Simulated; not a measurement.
## Dielectric function and optical constants of SiC (Moissanite 3C)

Aim: the dielectric function of SiC (Moissanite 3C), and the optical constants that follow from it.

Program: an electronic-structure code. Level of theory: DFT, PBE, plane-wave PAW, default files, scalar-relativistic, independent-particle optical response without local fields. Results are calculated unless marked as measured.

**What experiment says.**

For SiC, cubic 3C zincblende (literature value), “Insight into the structural, elastic and electronic properties of a new orthorhombic 6O-SiC polytype” (2020, pmc:7200658) quotes earlier work: band gap (indirect gap) 2.4 eV [literature value; measurement temperature and method not stated].

“Infrared properties of SiC particles” (1999, arxiv:astro-ph/9903031) quotes from earlier work for SiC, 3C (beta, cubic zinc blende) (literature average; scatter up to 0.2): ε∞ (high-frequency dielectric constant) 6.49 [average of published experimental values; polytype label garbled in the row, 3C inferred …].

This is a report of a sequence of runs, with most program output left out.

## (1) The starting structure

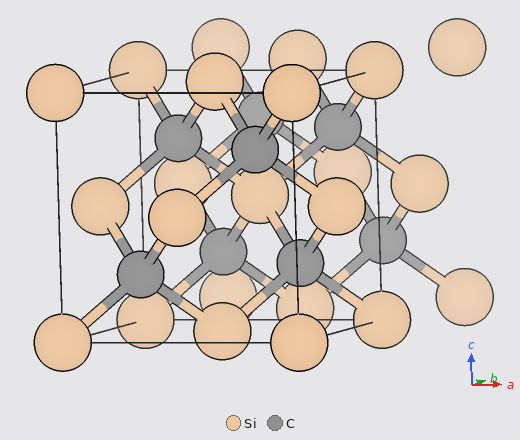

The starting structure, seen slightly off an axis (silicon light orange, carbon grey). 1×2×1 cells are drawn. This picture shows the conventional cell, with its axes. Bonds to atoms that aren't drawn are left out. Some periodic images of atoms are drawn too.

## (2) Ground state and bands

The self-consistent density comes first; it also tells whether there is a gap, which decides the occupations and the need for a Drude term.

This step: DFT, PBE, plane-wave PAW, default files, scalar-relativistic, ground state.

Input file input.yaml:

```yaml
crystal:
  lattice:
    - [0.0, 2.179, 2.179]
    - [2.179, 0.0, 2.179]
    - [2.179, 2.179, 0.0]
  atoms:
    - { symbol: Si, position: [0.0, 0.0, 0.0] }
    - { symbol: C, position: [0.75, 0.75, 0.75] }
kpoints:
  mp_grid: { grid: [9, 9, 9] }
  band_path:
    path:
      - [[0.0, 0.0, 0.0], [0.5, 0.0, 0.5], [0.5, 0.25, 0.75], [0.375, 0.375, 0.75], [0.0, 0.0, 0.0], [0.5, 0.5, 0.5], [0.625, 0.25, 0.625], [0.5, 0.25, 0.75], [0.5, 0.5, 0.5], [0.375, 0.375, 0.75]]
      - [[0.625, 0.25, 0.625], [0.5, 0.0, 0.5]]
    npoints: 5
scf:
  occupations: { method: fermi_dirac, width: 0.05 }
  n_extra_bands: 6
hamiltonian:
  xc: pbe
  pseudopotentials: { kind: paw }
output:
  forces: true
  stress: true
  populations: true
  write_bands: true
```

Started as:

```
> dft run input.yaml --threads 4 --pin off --max-ram 8192MiB --backend cpu --events-out ev --progress --plain --runs-dir out
```

Elapsed: 0.87 s, on 4 threads of Intel Xeon at 2.70GHz, shared host; peak memory 0.31 GiB; 2.1 s of CPU time.

Read-outs, printed or worked out from the files:

| Property | Result |
| --- | --- |
| free energy | -887.1567 eV |
| Fermi energy | 10.23 eV |
| gap by band count | 1.505 eV |
| electrons | 8 |
| symmetry operations | 24 |
| pressure | 3.270 GPa |
| volume | 20.69 Å³ |
| gap on the path | 1.359 eV |
| least direct gap on the path | 4.545 eV |

There is a gap, 1.36 eV on the path, so no carriers' term is needed. The cell is left with a pressure of 3.3 GPa, as it stands unrelaxed at this level.

Electronic bands along the path, in eV, zero at the Fermi level; v1 is the highest filled band, c1 the lowest empty one:

| point | v4 | v3 | v2 | v1 | c1 | c2 | c3 | c4 |
| --- | --- | --- | --- | --- | --- | --- | --- | --- |
| Γ | -16.15 | -0.75 | -0.75 | -0.75 | 5.47 | 6.56 | 6.56 | 6.56 |
| X | -11.13 | -8.54 | -3.93 | -3.93 | 0.61 | 3.58 | 13.27 | 13.27 |
| W | -10.90 | -7.77 | -5.73 | -5.43 | 4.46 | 8.69 | 8.71 | 9.02 |
| K | -11.13 | -8.02 | -6.29 | -3.34 | 2.36 | 7.02 | 11.09 | 11.70 |
| Γ | -16.15 | -0.75 | -0.75 | -0.75 | 5.47 | 6.56 | 6.56 | 6.56 |
| L | -12.59 | -9.28 | -1.80 | -1.80 | 4.68 | 6.48 | 6.48 | 9.30 |
| U | -11.13 | -8.02 | -6.29 | -3.34 | 2.36 | 7.02 | 11.09 | 11.70 |
| W | -10.90 | -7.77 | -5.73 | -5.43 | 4.46 | 8.69 | 8.71 | 9.02 |
| L | -12.59 | -9.28 | -1.80 | -1.80 | 4.68 | 6.48 | 6.48 | 9.30 |
| K | -11.13 | -8.02 | -6.29 | -3.34 | 2.36 | 7.02 | 11.09 | 11.70 |
| jump to U | -11.13 | -8.02 | -6.29 | -3.34 | 2.36 | 7.02 | 11.09 | 11.70 |
| X | -11.13 | -8.54 | -3.93 | -3.93 | 0.61 | 3.58 | 13.27 | 13.27 |

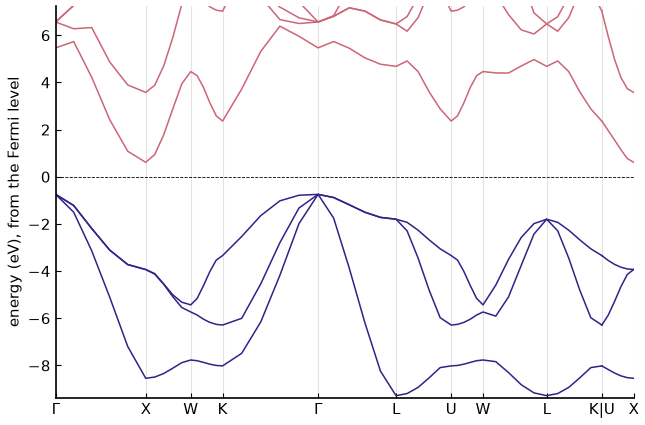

Electronic bands along the path; lines of filled and empty bands in two colours.

## (3) Spectrum

The spectrum is a sum over vertical transitions between filled and empty bands at the fixed density, so many empty bands are needed.

This step: DFT, PBE, plane-wave PAW, default files, scalar-relativistic, independent-particle optical response without local fields.

input.yaml, the sections that differ from step 2:

```yaml
kpoints:
  mp_grid: { grid: [9, 9, 9] }
scf:
  occupations: { method: fixed }
output:
  optics:
    e_range: [0, 14]
    de: 0.05
    sigma: 0.1
    nscf_kmesh: { grid: [10, 10, 10] }
    bands: { spectra_wanted_up_to: 14 }
# crystal, hamiltonian: as in step 2
```

The job ended after 2.7 s (4 threads; peak memory 0.45 GiB).

Numbers from this step:

| Quantity | Value |
| --- | --- |
| electronic dielectric constant ε∞, mean over x, y and z (by symmetry where fewer were run) | 7.195 |
| absorption onset, first axis (α over 10⁴ cm⁻¹, or the direct gap if that lies higher) | 4.545 eV |
| main peak of Im epsilon, first axis | 6.871 eV |
| least direct gap on the mesh | 4.545 eV |
| bands summed | 13 |
| spectra valid up to | 16.95 eV |
| program's estimate of the k-sum error in Im epsilon | 0.13 % |
| electrons in the f-sum | 6.564 |

The Im ε, any direction has structure finer than the step of the table below, so its rows give means over 1 eV, whole bins alone (the curve runs from 0 to 14 eV). Peaks (eV: height): 6.8: 27.4, 8.2: 16.9.

Table of Im ε, any direction by photon energy; means over each step:

| photon energy (eV) | Im ε, any direction |
| --- | --- |
| 3 | 0 |
| 4 | 0.00899 |
| 5 | 3.15 |
| 6 | 10.9 |
| 7 | 20.0 |
| 8 | 12.5 |
| 9 | 10.3 |
| 10 | 5.93 |
| 11 | 3.59 |
| 12 | 2.66 |
| 13 | 1.91 |

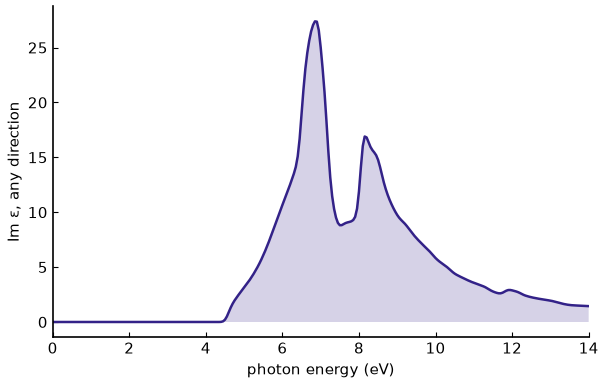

Im ε, any direction, plotted against photon energy.

Table of Re ε, any direction by photon energy:

| photon energy (eV) | Re ε, any direction |
| --- | --- |
| 0 | 7.20 |
| 1 | 7.32 |
| 2 | 7.71 |
| 3 | 8.54 |
| 4 | 10.3 |
| 5 | 14.4 |
| 6 | 16.3 |
| 7 | -2.81 |
| 8 | 5.78 |
| 9 | -5.17 |
| 10 | -5.08 |
| 11 | -3.89 |
| 12 | -2.88 |
| 13 | -2.51 |
| 14 | -1.90 |

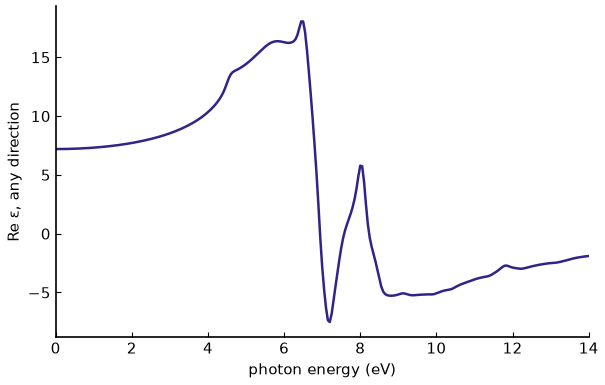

Re ε, any direction, plotted against photon energy.

The loss function −Im 1/ε at q → 0, any direction has structure finer than the step of the table below, so its rows give means over 1 eV, whole bins alone (the curve runs from 0 to 14 eV). Peaks (eV: height): 7.5: 0.113.

The loss function −Im 1/ε at q → 0, any direction by energy loss; means over each step:

| energy loss (eV) | loss function −Im 1/ε at q → 0, any direction |
| --- | --- |
| 3 | 0 |
| 4 | 5.7e-5 |
| 5 | 0.0134 |
| 6 | 0.0268 |
| 7 | 0.0501 |
| 8 | 0.0812 |
| 9 | 0.0782 |
| 10 | 0.0984 |
| 11 | 0.127 |
| 12 | 0.170 |
| 13 | 0.193 |

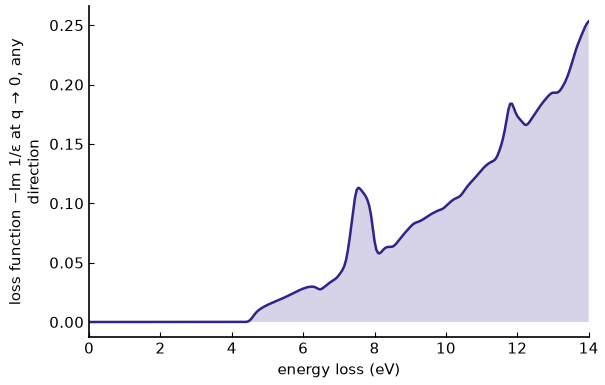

Loss function −Im 1/ε at q → 0, any direction, plotted against energy loss.

Refractive index n and extinction k against photon energy:

| photon energy (eV) | n | k |
| --- | --- | --- |
| 0 | 2.68 | 0 |
| 1 | 2.70 | 0 |
| 2 | 2.78 | 0 |
| 3 | 2.92 | 0 |
| 4 | 3.22 | 0 |
| 5 | 3.82 | 0.411 |
| 6 | 4.23 | 1.26 |
| 7 | 3.34 | 3.74 |
| 8 | 3.08 | 1.93 |
| 9 | 1.71 | 2.85 |
| 10 | 1.15 | 2.53 |
| 11 | 0.834 | 2.14 |
| 12 | 0.773 | 1.87 |
| 13 | 0.577 | 1.69 |
| 14 | 0.493 | 1.46 |

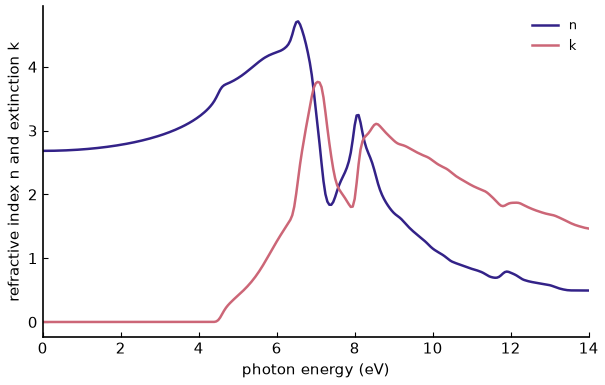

Refractive index n and extinction k against photon energy.

Values under 1 per cm are given as 1. The absorption coefficient, any direction by photon energy:

| photon energy (eV) | absorption coefficient, any direction (1/cm) |
| --- | --- |
| 0.00 | 1 |
| 1.00 | 1 |
| 2.00 | 1 |
| 3.00 | 1 |
| 4.00 | 1 |
| 5.00 | 2.1e5 |
| 6.00 | 7.7e5 |
| 7.00 | 2.7e6 |
| 8.00 | 1.6e6 |
| 9.00 | 2.6e6 |
| 10.00 | 2.6e6 |
| 11.00 | 2.4e6 |
| 12.00 | 2.3e6 |
| 13.00 | 2.2e6 |
| 14.00 | 2.1e6 |

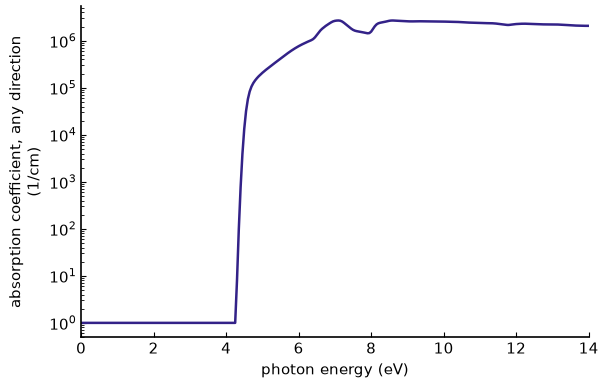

Absorption coefficient, any direction, plotted against photon energy.

At chosen wavelengths:

| wavelength (nm) | n | k | R (%) | 1/α |
| --- | --- | --- | --- | --- |
| 800 | 2.74 | 0.000 | 21.6 | over 1 mm |
| 633 | 2.77 | 0.000 | 22.1 | over 1 mm |
| 532 | 2.82 | 0.000 | 22.6 | over 1 mm |
| 450 | 2.88 | 0.000 | 23.4 | over 1 mm |
| 405 | 2.93 | 0.000 | 24.2 | over 1 mm |
| 308 | 3.23 | 0.000 | 27.8 | over 1 mm |
| 193 | 4.56 | 1.738 | 46.2 | 8.8 nm |

Rows near the edge hang on the gap, which this functional as a rule makes too small, and phonon-assisted absorption is left out.

Through 1 µm of it, D65 light comes out colourless, dimmed by reflection (x = 0.315, y = 0.331; 63 % transmitted).

The f-sum over the summed bands holds 6.6 of the cell's 8 electrons outside the frozen cores. Up to 14 eV the strength has a mean oscillator energy of 7.9 eV, close to the main peak.

## (4) Summary of results

```json
{
 "gap on the path": "1.36 eV",
 "least direct gap on the path": "4.55 eV",
 "electronic dielectric constant ε∞, mean over x, y and z (by symmetry where fewer were run) (independent particles)": "7.19",
 "absorption onset, first axis (α over 10⁴ cm⁻¹, or the direct gap if that lies higher)": "4.55 eV",
 "main peak of Im epsilon, first axis": "6.87 eV"
}
```

At this level (PBE, independent particles) SiC has ε∞ = 7.19 and n = 2.70 at 1550 nm; absorption sets in near 4.5 eV, and Im ε peaks at 6.9 eV. The gap is indirect (1.36 eV), so absorption without phonons can begin only at the direct gap of 4.55 eV. Lines 0.1 eV wide carry a tail of absorption under the direct gap, past the threshold already at 4.48 eV. Absorption passes 10⁴ cm⁻¹ from the direct gap on, 4.55 eV, in the ultraviolet, so the visible is passed, but for phonon-assisted absorption over the indirect gap, which is left out. Distinct maxima of Im ε, read by a parabola through the highest points, lie at 6.87 eV (27) and 8.17 eV (17). The f-sum over the summed bands holds 6.6 of the cell's 8 electrons outside the frozen cores. Up to 14 eV the strength has a mean oscillator energy of 7.9 eV, close to the main peak. Through 1 µm of it, D65 light comes out colourless, dimmed by reflection (x = 0.315, y = 0.331; 63 % transmitted). Excitons and phonon-assisted transitions are missing, and so are local fields; PBE gaps are as a rule too small, which pulls the onset down and ε∞ up. In the base run ε includes the program's bounded estimate of what the bands above those summed add.

Computed beside measured:

| quantity | measured | PBE | PBE, no local fields |
| --- | --- | --- | --- |
| band gap (least gap) (eV) | 2.4 | 1.36 (-1.04 eV) | - |
| ε∞ (mean of the tensor) | 6.49 | - | 7.19 (+10.9 %) |

Measured values from pmc:7200658 (2020) and arxiv:astro-ph/9903031 (1999).

Verdict: The band gap is off by -1.04 eV: a clear miss. Local and semilocal functionals usually give gaps below the measured ones. Zero-point and thermal motion shift the measured gap. The ε∞ is off by +10.9 %: fair agreement. The grades are ours: good and fair within 7 and 18 % for the ε∞. No cell relaxation is part of this session.

[Logs are printed without paths, hosts, clocks, repeated set-up lines and the standing remarks that a program may print on its own settings, such as how far it seeks lower states.]

[Hosts, paths, dates, database ids (printed as entryN), source tags and the programs' standing remarks are cut or masked in the printed files.]
